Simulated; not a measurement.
**O_N-Al_Si (+1) in a 126-atom cell of Si3N4 (P6_3/m)**

Aim: the structure, spin and electronic states of O_N-Al_Si in Si3N4 (P6_3/m) with charge +1. The model is a cell of 126 host atoms with 1 N and 1 Si taken out and 1 O and 1 Al put in.

Main program and level: unnamed code; plane-wave PAW DFT, PBEsol; relaxation and single points of a defect supercell at fixed charge in a uniform background.

### Step 1. The starting structure

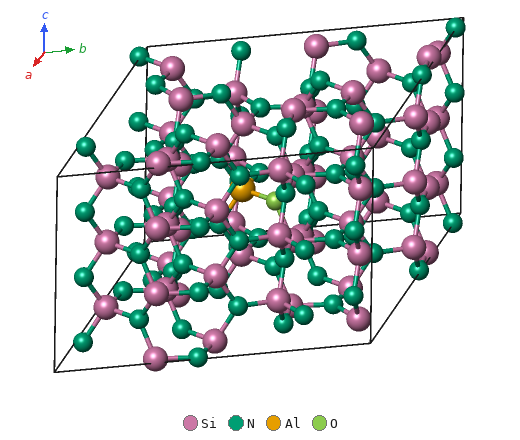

The cell as given, slightly off an axis (silicon pink, nitrogen teal, aluminium orange, oxygen green). Some periodic images of atoms are drawn too.

The cell holds 126 atoms: 53 Si, 71 N, 1 Al and 1 O. Cell: a = 13.206 Å, b = 13.206 Å, c = 8.731 Å, α = 90.0°, β = 90.0°, γ = 120.0°. It derives from Si3N4 (space group P6_3/m). Nearest the centre at fractional (0.515, 0.384, 0.583): Al56 at 0.87 Å, O83 at 0.87 Å, N62 at 2.15 Å, N74 at 2.17 Å, N116 at 2.17 Å, Si101 at 2.33 Å, Si59 at 2.33 Å, Si44 at 2.92 Å. The cell carries charge +1.

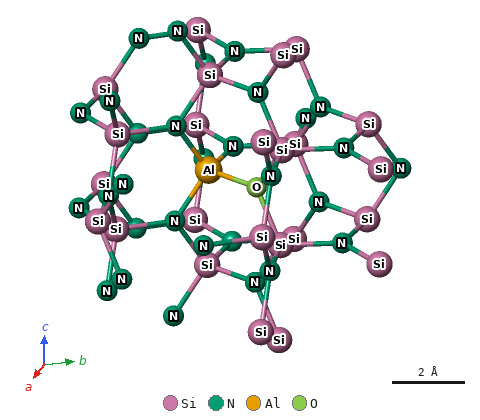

The atoms within 5 Å of the centre.

Known beforehand: the electronic dielectric constant, (4.29, 4.29, 4.37), and the static one, (8.29, 8.29, 8.25), from a response run on this crystal (DFPT, PBEsol) at that run's own cell.

The cell's shortest repeat is 8.7 Å.

The total moment is held at 1 μB.

### Step 2. Geometry, PBEsol

Each atom starts 0.05 Å or so off its site in a random direction: a symmetric start keeps its symmetry, and would miss off-centre moves and Jahn–Teller distortions. Forces are taken at one point at (¼, ¼, ¼). The cell holds 1 electron fewer than the neutral one, with a uniform background that keeps it neutral on the whole. The electron count is odd, so at least one spin is unpaired; this run locks the moment at 1 μB.

Contents of qp1_M1.relax/input.yaml:

```yaml
crystal:
  lattice:
    - [11.43668588, 6.60297367, 0.0]
    - [-11.43668588, 6.60297367, 0.0]
    - [0.0, 0.0, 8.73076733]
  atoms:
    - { symbol: Si, position: [0.01950046, 0.80655545, 0.25] }
    - { symbol: Si, position: [0.3528338, 0.47322211, 0.25] }
    - { symbol: Si, position: [0.68616713, 0.13988878, 0.25] }
    - { symbol: Si, position: [0.21294502, 0.01950046, 0.08333333] }
    - { symbol: Si, position: [0.54627835, 0.68616713, 0.08333333] }
    - { symbol: Si, position: [0.87961168, 0.3528338, 0.08333333] }
    - { symbol: Si, position: [0.13988878, 0.45372165, 0.08333333] }
    - { symbol: Si, position: [0.47322211, 0.12038832, 0.08333333] }
    - { symbol: Si, position: [0.80655545, 0.78705498, 0.08333333] }
    - { symbol: Si, position: [0.19344455, 0.21294502, 0.25] }
    - { symbol: Si, position: [0.52677789, 0.87961168, 0.25] }
    - { symbol: Si, position: [0.86011122, 0.54627835, 0.25] }
    - { symbol: Si, position: [0.12038832, 0.6471662, 0.25] }
    - { symbol: Si, position: [0.45372165, 0.31383287, 0.25] }
    - { symbol: Si, position: [0.78705498, 0.98049954, 0.25] }
    - { symbol: Si, position: [0.31383287, 0.86011122, 0.08333333] }
    - { symbol: Si, position: [0.6471662, 0.52677789, 0.08333333] }
    - { symbol: Si, position: [0.98049954, 0.19344455, 0.08333333] }
    - { symbol: "N", position: [0.0, 0.66666667, 0.25] }
    - { symbol: "N", position: [0.33333333, 0.33333333, 0.25] }
    - { symbol: "N", position: [0.66666667, 0.0, 0.25] }
    - { symbol: "N", position: [0.0, 0.33333333, 0.08333333] }
    - { symbol: "N", position: [0.33333333, 0.0, 0.08333333] }
    - { symbol: "N", position: [0.66666667, 0.66666667, 0.08333333] }
    - { symbol: "N", position: [0.21345843, 0.45653274, 0.25] }
    - { symbol: "N", position: [0.54679176, 0.12319941, 0.25] }
    - { symbol: "N", position: [0.8801251, 0.78986608, 0.25] }
    - { symbol: "N", position: [0.09025902, 0.8801251, 0.08333333] }
    - { symbol: "N", position: [0.42359235, 0.54679176, 0.08333333] }
    - { symbol: "N", position: [0.75692569, 0.21345843, 0.08333333] }
    - { symbol: "N", position: [0.12319941, 0.57640765, 0.08333333] }
    - { symbol: "N", position: [0.45653274, 0.24307431, 0.08333333] }
    - { symbol: "N", position: [0.78986608, 0.90974098, 0.08333333] }
    - { symbol: "N", position: [0.21013392, 0.09025902, 0.25] }
    - { symbol: "N", position: [0.54346726, 0.75692569, 0.25] }
    - { symbol: "N", position: [0.87680059, 0.42359235, 0.25] }
    - { symbol: "N", position: [0.1198749, 0.21013392, 0.08333333] }
    - { symbol: "N", position: [0.45320824, 0.87680059, 0.08333333] }
    - { symbol: "N", position: [0.78654157, 0.54346726, 0.08333333] }
    - { symbol: "N", position: [0.24307431, 0.78654157, 0.25] }
    - { symbol: "N", position: [0.57640765, 0.45320824, 0.25] }
    - { symbol: "N", position: [0.90974098, 0.1198749, 0.25] }
    - { symbol: Si, position: [0.01950046, 0.80655545, 0.58333333] }
    - { symbol: Si, position: [0.3528338, 0.47322211, 0.58333333] }
    - { symbol: Si, position: [0.68616713, 0.13988878, 0.58333333] }
    - { symbol: Si, position: [0.21294502, 0.01950046, 0.41666667] }
    - { symbol: Si, position: [0.54627835, 0.68616713, 0.41666667] }
    - { symbol: Si, position: [0.87961168, 0.3528338, 0.41666667] }
    - { symbol: Si, position: [0.13988878, 0.45372165, 0.41666667] }
    - { symbol: Si, position: [0.47322211, 0.12038832, 0.41666667] }
    - { symbol: Si, position: [0.80655545, 0.78705498, 0.41666667] }
    - { symbol: Si, position: [0.19344455, 0.21294502, 0.58333333] }
    - { symbol: Si, position: [0.52677789, 0.87961168, 0.58333333] }
    - { symbol: Si, position: [0.86011122, 0.54627835, 0.58333333] }
    - { symbol: Si, position: [0.12038832, 0.6471662, 0.58333333] }
    - { symbol: Al, position: [0.45372165, 0.31383287, 0.58333333] }
    - { symbol: Si, position: [0.78705498, 0.98049954, 0.58333333] }
    - { symbol: Si, position: [0.31383287, 0.86011122, 0.41666667] }
    - { symbol: Si, position: [0.6471662, 0.52677789, 0.41666667] }
    - { symbol: Si, position: [0.98049954, 0.19344455, 0.41666667] }
    - { symbol: "N", position: [0.0, 0.66666667, 0.58333333] }
    - { symbol: "N", position: [0.33333333, 0.33333333, 0.58333333] }
    - { symbol: "N", position: [0.66666667, 0.0, 0.58333333] }
    - { symbol: "N", position: [0.0, 0.33333333, 0.41666667] }
    - { symbol: "N", position: [0.33333333, 0.0, 0.41666667] }
    - { symbol: "N", position: [0.66666667, 0.66666667, 0.41666667] }
    - { symbol: "N", position: [0.21345843, 0.45653274, 0.58333333] }
    - { symbol: "N", position: [0.54679176, 0.12319941, 0.58333333] }
    - { symbol: "N", position: [0.8801251, 0.78986608, 0.58333333] }
    - { symbol: "N", position: [0.09025902, 0.8801251, 0.41666667] }
    - { symbol: "N", position: [0.42359235, 0.54679176, 0.41666667] }
    - { symbol: "N", position: [0.75692569, 0.21345843, 0.41666667] }
    - { symbol: "N", position: [0.12319941, 0.57640765, 0.41666667] }
    - { symbol: "N", position: [0.45653274, 0.24307431, 0.41666667] }
    - { symbol: "N", position: [0.78986608, 0.90974098, 0.41666667] }
    - { symbol: "N", position: [0.21013392, 0.09025902, 0.58333333] }
    - { symbol: "N", position: [0.54346726, 0.75692569, 0.58333333] }
    - { symbol: "N", position: [0.87680059, 0.42359235, 0.58333333] }
    - { symbol: "N", position: [0.1198749, 0.21013392, 0.41666667] }
    - { symbol: "N", position: [0.45320824, 0.87680059, 0.41666667] }
    - { symbol: "N", position: [0.78654157, 0.54346726, 0.41666667] }
    - { symbol: "N", position: [0.24307431, 0.78654157, 0.58333333] }
    - { symbol: O, position: [0.57640765, 0.45320824, 0.58333333] }
    - { symbol: "N", position: [0.90974098, 0.1198749, 0.58333333] }
    - { symbol: Si, position: [0.01950046, 0.80655545, 0.91666667] }
    - { symbol: Si, position: [0.3528338, 0.47322211, 0.91666667] }
    - { symbol: Si, position: [0.68616713, 0.13988878, 0.91666667] }
    - { symbol: Si, position: [0.21294502, 0.01950046, 0.75] }
    - { symbol: Si, position: [0.54627835, 0.68616713, 0.75] }
    - { symbol: Si, position: [0.87961168, 0.3528338, 0.75] }
    - { symbol: Si, position: [0.13988878, 0.45372165, 0.75] }
    - { symbol: Si, position: [0.47322211, 0.12038832, 0.75] }
    - { symbol: Si, position: [0.80655545, 0.78705498, 0.75] }
    - { symbol: Si, position: [0.19344455, 0.21294502, 0.91666667] }
    - { symbol: Si, position: [0.52677789, 0.87961168, 0.91666667] }
    - { symbol: Si, position: [0.86011122, 0.54627835, 0.91666667] }
    - { symbol: Si, position: [0.12038832, 0.6471662, 0.91666667] }
    - { symbol: Si, position: [0.45372165, 0.31383287, 0.91666667] }
    - { symbol: Si, position: [0.78705498, 0.98049954, 0.91666667] }
    - { symbol: Si, position: [0.31383287, 0.86011122, 0.75] }
    - { symbol: Si, position: [0.6471662, 0.52677789, 0.75] }
    - { symbol: Si, position: [0.98049954, 0.19344455, 0.75] }
    - { symbol: "N", position: [0.0, 0.66666667, 0.91666667] }
    - { symbol: "N", position: [0.33333333, 0.33333333, 0.91666667] }
    - { symbol: "N", position: [0.66666667, 0.0, 0.91666667] }
    - { symbol: "N", position: [0.0, 0.33333333, 0.75] }
    - { symbol: "N", position: [0.33333333, 0.0, 0.75] }
    - { symbol: "N", position: [0.66666667, 0.66666667, 0.75] }
    - { symbol: "N", position: [0.21345843, 0.45653274, 0.91666667] }
    - { symbol: "N", position: [0.54679176, 0.12319941, 0.91666667] }
    - { symbol: "N", position: [0.8801251, 0.78986608, 0.91666667] }
    - { symbol: "N", position: [0.09025902, 0.8801251, 0.75] }
    - { symbol: "N", position: [0.42359235, 0.54679176, 0.75] }
    - { symbol: "N", position: [0.75692569, 0.21345843, 0.75] }
    - { symbol: "N", position: [0.12319941, 0.57640765, 0.75] }
    - { symbol: "N", position: [0.45653274, 0.24307431, 0.75] }
    - { symbol: "N", position: [0.78986608, 0.90974098, 0.75] }
    - { symbol: "N", position: [0.21013392, 0.09025902, 0.91666667] }
    - { symbol: "N", position: [0.54346726, 0.75692569, 0.91666667] }
    - { symbol: "N", position: [0.87680059, 0.42359235, 0.91666667] }
    - { symbol: "N", position: [0.1198749, 0.21013392, 0.75] }
    - { symbol: "N", position: [0.45320824, 0.87680059, 0.75] }
    - { symbol: "N", position: [0.78654157, 0.54346726, 0.75] }
    - { symbol: "N", position: [0.24307431, 0.78654157, 0.91666667] }
    - { symbol: "N", position: [0.57640765, 0.45320824, 0.91666667] }
    - { symbol: "N", position: [0.90974098, 0.1198749, 0.91666667] }
  host:
    repeats: [1, 1, 3]
    atoms:
      - { symbol: Si, position: [0.01950046, 0.80655545, 0.75] }
      - { symbol: Si, position: [0.3528338, 0.47322211, 0.75] }
      # ... 40 more atoms of the perfect host
total_charge: 1
basis:
  ecutwfc: 420
  xc_grid: 2
hamiltonian:
  xc: pbesol
  pseudopotentials: { kind: paw, paw: { folder: soft_1 }, xc_functional: pbe }
kpoints:
  mp_grid: { grid: [1, 1, 1], shift: [0.25, 0.25, 0.25] }
magnetization:
  spin_polarized: true
  initial_magnetization: 1
  spin_locking: { lock_magnetization: hard }
scf:
  occupations: { method: fixed }
  max_iter: 60
output:
  forces: true
  charged_corrections:
    epsilon: [4.29, 4.29, 4.37]
    static_epsilon: [8.29, 8.29, 8.25]
    defect_position: [0.515065, 0.383521, 0.583333]
relax:
  f_tol: 0.02
  max_steps: 80
  random_displacement: { amplitude: 0.05, seed: 6880 }
checkpoint:
  write: "../qp1_M1.relax.run"
  compress: false
  write_wavefunctions: true
  write_every: 100000
```

Command:

```bash
$ dft run input.yaml --threads 4 --pin off --max-ram 15073MiB --backend cpu --events-out ev --progress --plain --runs-dir out
```

Numbers of over 12 decimals in the logs are rounded to 6 here.

What it wrote:

```text
[... repeated set-up lines and file paths are left out, and long positions are rounded to six places ...]
Engine: dft, aarch64-unknown-linux-gnu
Pseudopotentials: kind: paw
Pseudopotential: Si, paw, valence charge 4, recommended cutoff 420 eV (normal), soft_1/Si.paw
Pseudopotential: N, paw, valence charge 5, recommended cutoff 420 eV (normal), soft_1/N.paw
Pseudopotential: Al, paw, valence charge 3, recommended cutoff 420 eV (normal), soft_1/Al.paw
Pseudopotential: O, paw, valence charge 6, recommended cutoff 420 eV (normal), soft_1/O.paw
Functional definition: PBEsol
  exchange = pbesol_x
  correlation = pbesol_c
Crystal: 126 atoms, lattice volume = 1318.628 Å³
Basis set: ecut = 420 eV, 25805 PW (Γ), exchange–correlation on 180×180×120 points (8 copies of the dense FFT grid, shifted against one another)
Bands: 414, of which v1, the nominal top of the filled ones, is band 288 counted from 1 (287 counted from 0)
Symmetry: 1 space group operations
k-points: 1
Non-local potential: Si, projectors of the file, l = 0: 2, l = 1: 2, l = 2: 1
Non-local potential: N, projectors of the file, l = 0: 2, l = 1: 2, l = 2: 1
Non-local potential: Al, projectors of the file, l = 0: 2, l = 1: 2, l = 2: 1
Non-local potential: O, projectors of the file, l = 0: 2, l = 1: 2, l = 2: 1
PAW form: soft (Blöchl's): semilocal exchange-correlation on the pseudo side does not see the compensation charge
PAW frozen core: Si, regenerated for the run's functional, and the local potential with it (the file was generated under x = pbe(κ = 0.804, μ = 0.219515), c = pbe(β = 0.066725))
PAW frozen core: N, regenerated for the run's functional, and the local potential with it (the file was generated under x = pbe(κ = 0.804, μ = 0.219515), c = pbe(β = 0.066725))
PAW frozen core: Al, regenerated for the run's functional, and the local potential with it (the file was generated under x = pbe(κ = 0.804, μ = 0.219515), c = pbe(β = 0.066725))
PAW frozen core: O, regenerated for the run's functional, and the local potential with it (the file was generated under x = pbe(κ = 0.804, μ = 0.219515), c = pbe(β = 0.066725))
PAW one-centre angular grid: Si, 110 points (default); XC on 64 Gauss nodes
PAW one-centre angular grid: N, 110 points (default); XC on 64 Gauss nodes
PAW one-centre angular grid: Al, 110 points (default); XC on 64 Gauss nodes
PAW one-centre angular grid: O, 110 points (default); XC on 64 Gauss nodes
Initial density: superposition of atomic densities (chi_scale 0.1, normalization cell, long waves kept (reshape's long-wave potential 0.20 eV rms))
Starting moments: Σ|m| = 1 μB on 126 of 126 sites
Initial wavefunctions: pseudopotential atomic-orbital guess
Functional: x = pbesol(κ = 0.804, μ = 0.123457), c = pbesol(β = 0.046)
SCF iter   1: F=—  HF=-61152.602069 eV  |F-HF|=—  |Δ(HF+E_count)|=         —  Δρ=7.52e-2 (↑7.52e-2 ↓7.50e-2)  dr2=3.20e2  dr2_m=9.95e-2  M=1.000 μB ∫|m|=1.014 μB  β_m=0.30  ethr=3.10e-3  ⟨swp⟩=6.0  Hψ=3302  notcnv=0  defer=244
preconditioner: auto → Resta (q_TF=auto, 2.376 Å⁻¹)  ε∞=3.5  [insulator: Δε(μ)=0.122 eV  Ē_g=15.377 eV  n_scr=282 (ndim 8)  ℏωp=24.5 eV  f_vac=0.010  ε∞_Penn≈3.5]
spin=Collinear: Resta preconditioning applied to the charge; magnetization (m = ρ↑ − ρ↓) channel mixes plain (no charge-response kernel on spin).
SCF iter   2: F=—  HF=-61075.768822 eV  |F-HF|=—  |Δ(HF+E_count)|=    7.68e1  Δρ=3.82e-2 (↑3.82e-2 ↓3.79e-2)  dr2=7.98e1  dr2_m=2.54e-2  M=1.000 μB ∫|m|=1.034 μB  β_m=0.44  ethr=3.10e-3  ⟨swp⟩=3.0  Hψ=1433  notcnv=0  defer=246
SCF iter   3: F=—  HF=-61053.227839 eV  |F-HF|=—  |Δ(HF+E_count)|=    2.25e1  Δρ=1.51e-2 (↑1.43e-2 ↓1.51e-2)  dr2=7.06e0  dr2_m=5.73e-2  M=1.000 μB ∫|m|=1.082 μB  β_m=0.60  ethr=3.10e-3  ⟨swp⟩=4.5  Hψ=1184  notcnv=0  defer=245
[...]
SCF converged after 2 iterations
Magnetization: 1.0000 μB (288.0000 up, 287.0000 down)
Absolute magnetization: 1.0815 μB (∫|ρ↑−ρ↓|, with the PAW one-centre terms)
Spin contamination: 0.0006 ħ² per cell (⟨S²⟩ above its minimum at these occupations)
Per-site moments (μB) at R_I (Å): [(-2.2670698661712097e-5, 0.715397), (-8.022347873314921e-5, 0.718009), (-3.890565343494764e-5, 0.714531), [... 123 left out ...]
Free energy (F): -61057.281382 eV
Harris-Foulkes:  -61057.281382 eV  (|F-HF|=5.17e-9)
Internal energy: -61057.281382 eV  (E = F + TS)
E sigma→0 (E₀):  -61057.281382 eV
Fermi energy:    7.833634 (↑ 7.830780, ↓ 7.833634) eV
--- Per-component energies (eV) ---
  E_band       = 446.855267
  E_kinetic    = 11955.058752
  E_local      = -18426.608099  (includes V_loc(G=0)·N_el)
  E_nonlocal   = 3677.318229
  E_hartree    = 6489.324070
  E_xc         = -7356.773316
  E_vxc        = -8115.177248  (∫ρ·V_xc dr)
  E_paw        = -35787.310299  (= ΣΔE_a)
  E_vpaw       = -1622.449775  (= ΣTr[D̂ρ^β])
  E_aug_tail   = 0.064435  (compensation charges beyond the density's cutoff)
  E_ewald      = -21612.077313
  E_core_change = 3.722160  (= ΣΔE_core)
  E_smearing   = -0.000000  (= −TS)
  E_closure    = -0.000000  (closes the sum)
  E_deformation_potential = 16.268047  (in the stress; not in F)
  Σ components = -61057.281382   (vs F -61057.281382, Δ=0.00e0)
--- Forces (eV/Å), atoms counted from 1 ---
  atom   1  Si    -0.00206593    -0.00069568    -0.00000337
  atom   2  Si    -0.00116611     0.00193156    -0.00255500
  [... 41 atoms left out ...]
  atom  44  Si    -0.00640303     0.00650209     0.00099701
  [... 11 atoms left out ...]
  atom  56  Al    -0.00287734    -0.00542054     0.00526659
  [... 2 atoms left out ...]
  atom  59  Si    -0.00091639     0.00854191    -0.00530028
  [... 2 atoms left out ...]
  atom  62  N     -0.00162832     0.00170587    -0.00195396
  [... 11 atoms left out ...]
  atom  74  N     -0.01489445     0.00477149     0.01050902
  [... 8 atoms left out ...]
  atom  83  O      0.00112959    -0.01501859     0.00547230
  [... 14 atoms left out ...]
  atom  98  Si     0.00003514     0.00221816    -0.00461879
  [... 2 atoms left out ...]
  atom 101  Si     0.00070848     0.00669843     0.00673564
  [... 14 atoms left out ...]
  atom 116  N     -0.00695417     0.00663812     0.01509308
  [... 8 atoms left out ...]
  atom 125  N      0.00002044    -0.00323186     0.00205602
  [... 1 atom left out ...]
  max |Σ_I F_I| component: 6.20e-5 eV/Å
--- Charged-cell corrections in eV (Makov–Payne, q = +1.000 e, ε = [8.290, 8.290, 8.250]) ---
  F (periodic)     = -61057.281382  (uncorrected; the corrections below are reported, never added to it)
  E_corr1          = +0.218289  (monopole, q²α_M/2ε̄L, of the cell on which ε is isotropic)
  F Makov-Payne    = -61057.063093  (F + E_corr1; no measured alignment; for a localised charge, not one spread in a band: unchecked)
  no potential alignment in this run, which stands beside a crystal: run the host's input off dft write-host-input, and read the two finished runs by dft place-levels (neither reads a slab, a wire or a sheet, whose cell leaves a vacuum)
--- Band table (eV) ---
  k-point 0 ↑: bands = ["-12.7651", "-9.8323", "-9.6795", "-9.6201", [... 406 left out ...] "17.1525", "17.1755", "17.1870", "17.2079"]
  k-point 0 ↓: bands = ["-12.7649", "-9.8226", "-9.6691", "-9.6059", [... 406 left out ...] "17.1582", "17.1805", "17.1930", "17.2132"]
--- Relaxed structure (7 steps of the walk, 7 accepted, 0 SCFs on fresh bases) ---
  F+E_penalty+E_count = -61057.28138230 eV   max|allowed force component| = 1.509e-2 eV/Å
  atoms:
    - { symbol: Si, position: [0.019720, 0.807125, 0.250070] }
    - { symbol: Si, position: [0.353097, 0.473325, 0.250383] }
    [... 41 atoms left out ...]
    - { symbol: Si, position: [0.349981, 0.475256, 0.583237] }
    [... 11 atoms left out ...]
    - { symbol: Al, position: [0.449569, 0.307675, 0.582750] }
    [... 2 atoms left out ...]
    - { symbol: Si, position: [0.650660, 0.530836, 0.412041] }
    [... 2 atoms left out ...]
    - { symbol: N, position: [0.328650, 0.336512, 0.583210] }
    [... 11 atoms left out ...]
    - { symbol: N, position: [0.460875, 0.241649, 0.407511] }
    [... 8 atoms left out ...]
    - { symbol: O, position: [0.584096, 0.460971, 0.582862] }
    [... 14 atoms left out ...]
    - { symbol: Si, position: [0.455132, 0.312630, 0.916604] }
    [... 2 atoms left out ...]
    - { symbol: Si, position: [0.650684, 0.530866, 0.753692] }
    [... 14 atoms left out ...]
    - { symbol: N, position: [0.460785, 0.241670, 0.758079] }
    [... 8 atoms left out ...]
    - { symbol: N, position: [0.575983, 0.454711, 0.914960] }
    [... 1 atom left out ...]
```

Elapsed: 7.4 min, on 4 threads of Arm Neoverse V2, shared host; peak memory 5.6 GiB.

(Continued in part 2 of 2.)

[Logs are printed without paths, hosts, clocks, repeated set-up lines and the standing remarks that a program may print on its own settings, such as how far it seeks lower states.]

[Hosts, paths, dates, database ids (printed as entryN), source tags and the programs' standing remarks are cut or masked in the printed files.]

[A defect's name tells the site on which it was built; relaxed atoms can leave that site.]

[For some hosts the program warned that the k-mesh of the response run may be too coarse for force constants and the static dielectric constant; such warnings are not shown here.]
